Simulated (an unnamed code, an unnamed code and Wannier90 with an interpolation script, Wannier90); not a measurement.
## From a coarse GW mesh to bands everywhere: CaTiO3 (I4/mcm)

G0W0 gives levels on a mesh alone; what do the bands of CaTiO3 (I4/mcm) look like between the points?

Main program and level: unnamed code; LDA, Wannier functions and G0W0, plane waves, PAW.

### 1. The structure

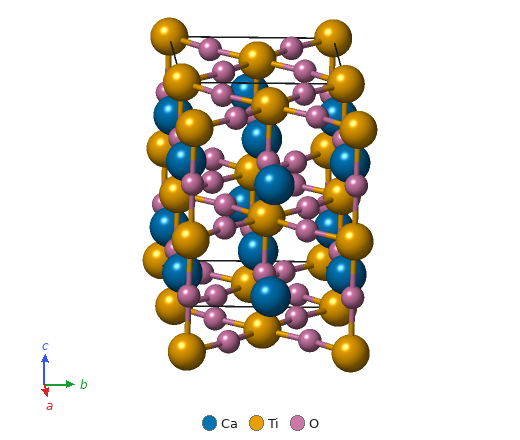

The starting structure, seen slightly off an axis (calcium blue, titanium orange, oxygen pink). 2×1×1 cells are drawn. This picture shows the conventional cell, with its axes. Some periodic images of atoms are drawn too.

Coordinates:

```cif
data_structure
_symmetry_space_group_name_H-M 'P 1'
_symmetry_Int_Tables_number 1
_cell_length_a 5.5008
_cell_length_b 5.5008
_cell_length_c 5.5008
_cell_angle_alpha 120.029
_cell_angle_beta 120.029
_cell_angle_gamma 89.949
_cell_volume 117.65
loop_
_atom_site_label
_atom_site_type_symbol
_atom_site_fract_x
_atom_site_fract_y
_atom_site_fract_z
_atom_site_occupancy
Ca1 Ca 0.75000 0.25000 0.50000 1
Ca2 Ca 0.25000 0.75000 0.50000 1
Ti3 Ti 0.00000 0.00000 0.00000 1
Ti4 Ti 0.50000 0.50000 0.00000 1
O5 O 0.25000 0.25000 0.00000 1
O6 O 0.75000 0.75000 0.00000 1
O7 O 0.72840 0.22840 0.95680 1
O8 O 0.22840 0.27160 0.50000 1
O9 O 0.27160 0.77160 0.04320 1
O10 O 0.77160 0.72840 0.50000 1
```

The cell and positions come from the Crystallography Open Database and are kept as given unless a step says otherwise. The default PAW set here is soft_2. Its files were made with PBE.

### 2. LDA bands

Levels along a band path, at the cheap level, show where the edges lie and whether the meshes to come will hold them.

This step: DFT, LDA, plane waves, PAW.

input.yaml reads:

```yaml
crystal:
  lattice:
    - [-2.7492, 2.7492, 3.8914]
    - [2.7492, -2.7492, 3.8914]
    - [2.7492, 2.7492, -3.8914]
  atoms:
    - { symbol: Ca, position: [0.75, 0.25, 0.5] }
    - { symbol: Ca, position: [0.25, 0.75, 0.5] }
    - { symbol: Ti, position: [0.0, 0.0, 0.0] }
    - { symbol: Ti, position: [0.5, 0.5, 0.0] }
    - { symbol: O, position: [0.25, 0.25, 0.0] }
    - { symbol: O, position: [0.75, 0.75, 0.0] }
    - { symbol: O, position: [0.7284, 0.2284, 0.9568] }
    - { symbol: O, position: [0.2284, 0.2716, 0.5] }
    - { symbol: O, position: [0.2716, 0.7716, 0.0432] }
    - { symbol: O, position: [0.7716, 0.7284, 0.5] }
kpoints:
  mp_grid: { grid: [4, 4, 4] }
  band_path:
    path:
      - [[0.0, 0.0, 0.0], [0.0, 0.0, 0.5], [0.25, 0.25, 0.25], [0.0, 0.5, 0.0], [0.0, 0.0, 0.0], [0.5, 0.5, -0.5], [0.37477884, 0.62522116, -0.37477884]]
      - [[-0.37477884, 0.37477884, 0.37477884], [0.0, 0.0, 0.0]]
      - [[0.0, 0.0, 0.5], [-0.24955767, 0.24955767, 0.5]]
      - [[0.5, 0.5, -0.24955767], [0.5, 0.5, -0.5]]
    npoints: 10
hamiltonian:
  xc: lda
scf:
  occupations: { method: fermi_dirac, width: 0.02 }
  n_extra_bands: 62
output:
  eigenvalues: true
  fatbands: true
  write_density: true
  write_potential: true
  elf: true
  volumetric_format: npy
```

Command:

```sh
$ dft run input.yaml --threads 8 --pin off --max-ram 18432MiB --backend cpu --events-out ev --progress --plain --runs-dir out
```

Numbers of over 12 decimals in the logs are rounded to 6 here.

What it wrote:

```text
scf.n_extra_bands = 62 over 40 filled bands (N_el = 80.0): the run solves 102 bands
Engine: dft, aarch64-unknown-linux-gnu
Pseudopotentials: kind: paw
Pseudopotential: Ca, paw, valence charge 10, recommended cutoff 420 eV (normal), Ca.paw
Pseudopotential: Ti, paw, valence charge 12, recommended cutoff 420 eV (normal), Ti.paw
Pseudopotential: O, paw, valence charge 6, recommended cutoff 420 eV (normal), O.paw
Functional definition: SPW92
  exchange = slater_x
  correlation = pw_c
Crystal: 10 atoms, lattice volume = 117.646 Å³
Basis set: ecut = 420 eV, 2277 PW (Γ)
Bands: 102, of which v1, the nominal top of the filled ones, is band 40 counted from 1 (39 counted from 0)
Symmetry: 16 space group operations
Space group: I4/mcm (ITA 140), of the structure as read, at distance tolerance 4.9e-5 Å
k-points: 13 of 64
Non-local potential: Ca, projectors of the file, l = 0: 3, l = 1: 2, l = 2: 2
Non-local potential: Ti, projectors of the file, l = 0: 3, l = 1: 2, l = 2: 3, l = 3: 1
Non-local potential: O, projectors of the file, l = 0: 2, l = 1: 2, l = 2: 1
PAW form: soft (Blöchl's): semilocal exchange-correlation on the pseudo side does not see the compensation charge
PAW frozen core: Ca, regenerated for the run's functional, and the local potential with it (the file was generated under x = pbe(κ = 0.804, μ = 0.219515), c = pbe(β = 0.066725))
PAW frozen core: Ti, regenerated for the run's functional, and the local potential with it (the file was generated under x = pbe(κ = 0.804, μ = 0.219515), c = pbe(β = 0.066725))
PAW frozen core: O, regenerated for the run's functional, and the local potential with it (the file was generated under x = pbe(κ = 0.804, μ = 0.219515), c = pbe(β = 0.066725))
PAW one-centre angular grid: Ca, 110 points (default); XC on 64 Gauss nodes
PAW one-centre angular grid: Ti, 590 points (default); XC on 64 Gauss nodes
PAW one-centre angular grid: O, 110 points (default); XC on 64 Gauss nodes
Initial density: superposition of atomic densities (neutral atoms: chi_scale 0, normalization atom), corrected by the library's trained network
Initial wavefunctions: pseudopotential atomic-orbital guess
Functional: x = slater, c = lda
SCF iter   1: F=—  HF=-11794.518271 eV  |F-HF|=—  |Δ(HF+E_count)|=         —  Δρ=2.01e-2  dr2=4.58e-1  ethr=1.77e-3  ⟨swp⟩=5.8  Hψ=6558  notcnv=0  defer=341
preconditioner: auto → Resta (q_TF=auto, 2.558 Å⁻¹)  ε∞=2.2  [insulator: Δε(μ)=1.603 eV  Ē_g=24.166 eV  σ=0.020 eV  W_gap=1.00  n_scr=26 (ndim 8)  ℏωp=26.5 eV  f_vac=0.001  D(μ)=0.00/eV (n_scr^D=0)  ε∞_Penn≈2.2]
SCF iter   2: F=—  HF=-11794.439930 eV  |F-HF|=—  |Δ(HF+E_count)|=   7.83e-2  Δρ=9.14e-3  dr2=1.06e-1  ethr=5.73e-4  ⟨swp⟩=2.0  Hψ=1614  notcnv=0  defer=662
SCF iter   3: F=—  HF=-11794.418378 eV  |F-HF|=—  |Δ(HF+E_count)|=   2.16e-2  Δρ=1.25e-3  dr2=2.18e-3  ethr=1.33e-4  ⟨swp⟩=2.0  Hψ=920  notcnv=0  defer=724
SCF iter   4: F=—  HF=-11794.417908 eV  |F-HF|=—  |Δ(HF+E_count)|=   4.70e-4  Δρ=9.60e-5  dr2=4.26e-6  ethr=2.72e-6  ⟨swp⟩=2.0  Hψ=925  notcnv=0  defer=726
SCF iter   5: F=—  HF=-11794.417908 eV  |F-HF|=—  |Δ(HF+E_count)|=   5.55e-7  Δρ=2.20e-5  dr2=3.42e-7  ethr=5.33e-9  ⟨swp⟩=2.1  Hψ=1094  notcnv=0  defer=726
SCF iter   6: F=-11794.417908 eV  HF=-11794.417908 eV  |F-HF|=4.40e-10  |Δ(HF+E_count)|=   4.20e-9  Δρ=3.84e-6  dr2=1.60e-8  ethr=1.25e-10  ⟨swp⟩=10.8  Hψ=7801  notcnv=0
SCF 1 converged in 6 iterations: F = -11794.417908 eV  dr2 = 1.60e-8
[...]
NSCF: frozen V_eff on 94 k-points
SCF converged after 6 iterations
Free energy (F): -11794.417908 eV
Harris-Foulkes:  -11794.417908 eV  (|F-HF|=4.40e-10)
Internal energy: -11794.417908 eV  (E = F + TS)
E sigma→0 (E₀):  -11794.417908 eV
Fermi energy:    9.514174 eV
--- Per-component energies (eV) ---
  E_band       = -601.730351
  E_kinetic    = 2141.712092
  E_local      = -4965.292019  (includes V_loc(G=0)·N_el)
  E_nonlocal   = 443.411881
  E_hartree    = 1806.010405
  E_xc         = -902.943000
  E_vxc        = -1148.161981  (∫ρ·V_xc dr)
  E_paw        = -4506.203488  (= ΣΔE_a)
  E_vpaw       = -685.436648  (= ΣTr[D̂ρ^β])
  E_aug_tail   = 0.015251  (compensation charges beyond the density's cutoff)
  E_ewald      = -5812.928791
  E_core_change = 1.799761  (= ΣΔE_core)
  E_smearing   = -0.000000  (= −TS)
  E_closure    = 0.000000  (closes the sum)
  Σ components = -11794.417908   (vs F -11794.417908, Δ=0.00e0)
--- Band table (eV; the first three rows and the last of 13) ---
  k-point 0: bands = [... 36 lower, 8.1753, 8.4555, 8.5808, 8.5808, 10.4410, 10.4410, 10.4471, 12.6974, ... 58 higher]
  k-point 1: bands = [... 36 lower, 7.9114, 7.9646, 7.9704, 8.5655, 10.5097, 11.4818, 11.5058, 12.5404, ... 58 higher]
  k-point 2: bands = [... 36 lower, 6.8943, 7.8759, 7.8907, 8.5274, 10.5910, 12.3128, 12.3258, 12.3304, ... 58 higher]
  k-point 12: bands = [... 36 lower, 6.8810, 7.9211, 7.9211, 8.4661, 10.6200, 12.2822, 12.2822, 12.4746, ... 58 higher]
```

Run time: 7.8 s. Hardware: 8 threads of Arm Neoverse V2, shared host; peak memory 1.1 GiB; 60 s of CPU time.

Numbers from this step:

* filled bands: 40
* gap: 1.857 eV
* valence top at: k = (0.000, 0.000, 0.100)
* conduction bottom at: Γ
* least direct gap: 1.860 eV

The gap is indirect, with the least direct gap 0.003 eV higher.

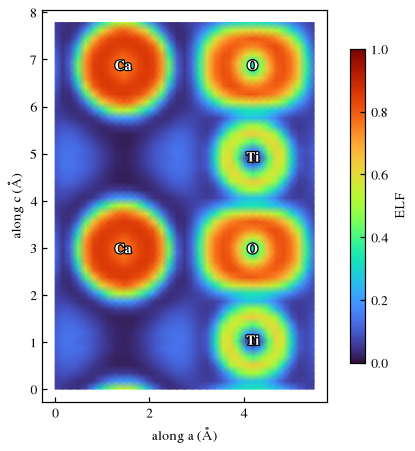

ELF in the ac plane of the conventional cell at fractional y = 0.000, with atoms of Ca and Ti and O within 0.2 Å of it. It is the smooth field of the valence electrons, not physical close to the nuclei. The map starts off the cell's origin, so that atoms lie inside it.

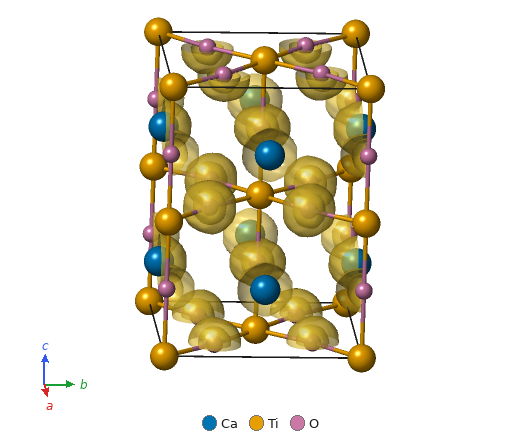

Surface of ELF = 0.78.

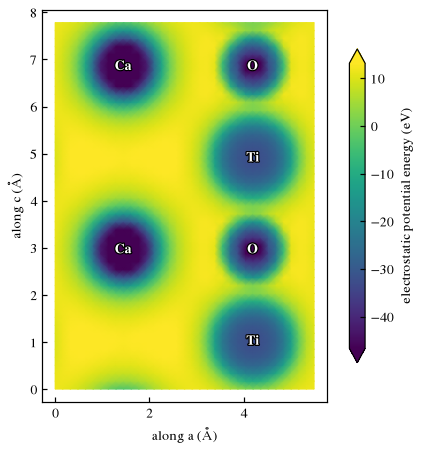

Electrostatic potential energy in the ac plane of the conventional cell at fractional y = 0.000, with atoms of Ca and Ti and O within 0.2 Å of it. With pseudopotentials it is smooth inside the atoms' cores, unlike the true potential. The map starts off the cell's origin, so that atoms lie inside it.

### 3. Overlaps and projections on 8×8×8

This step: overlaps and projections of LDA states for Wannier90, plane waves, PAW.

input.yaml, the sections that differ from step 2:

```yaml
kpoints:
  mp_grid: { grid: [4, 4, 4] }
scf:
  occupations: { method: fixed }
  n_extra_bands: 62
output:
  wannier:
    kmesh: [8, 8, 8]
    projections: [{ species: O, l: p, shell: 2 }, { species: Ti, l: d, shell: 3 }]
    minimise: false
    seedname: w
    disentanglement: { window: [3.62, 16.34], frozen_window: [3.62, 13.34] }
# crystal, hamiltonian: as in step 2
```

What it wrote:

```text
[...]
Crystal: 10 atoms, lattice volume = 117.646 Å³
Basis set: ecut = 420 eV, 2277 PW (Γ)
Bands: 102, of which v1, the nominal top of the filled ones, is band 40 counted from 1 (39 counted from 0)
Symmetry: 16 space group operations
[...]
k-points: 13 of 64
[...]
--- Band table (eV; the first three rows and the last of 13) ---
  k-point 0: bands = [... 36 lower, 8.1753, 8.4555, 8.5808, 8.5808, 10.4410, 10.4410, 10.4470, 12.6974, ... 58 higher]
  k-point 1: bands = [... 36 lower, 7.9114, 7.9646, 7.9704, 8.5654, 10.5097, 11.4818, 11.5058, 12.5404, ... 58 higher]
  k-point 2: bands = [... 36 lower, 6.8943, 7.8759, 7.8907, 8.5274, 10.5910, 12.3128, 12.3258, 12.3304, ... 58 higher]
  k-point 12: bands = [... 36 lower, 6.8809, 7.9211, 7.9211, 8.4661, 10.6200, 12.2822, 12.2822, 12.4746, ... 58 higher]
[key lines of the parts left out:]
SCF converged after 8 iterations
Free energy (F): -11794.417908 eV
Fermi energy:    8.580814 eV
```

Wall time 27 s (8 threads); peak memory 2.9 GiB.

(Continued in part 2 of 3.)

[Paths, hosts, dates, memory and timing lines, banners, echoed tables and standing remarks are left out of the program output.]

[Logs are printed without paths, hosts, clocks, repeated set-up lines and the standing remarks that a program may print on its own settings, such as how far it seeks lower states.]

[Runs of the session that timed out or met a known fault of the program may be left out.]

[Hosts, paths, dates, database ids (printed as entryN), source tags and the programs' standing remarks are cut or masked in the printed files.]
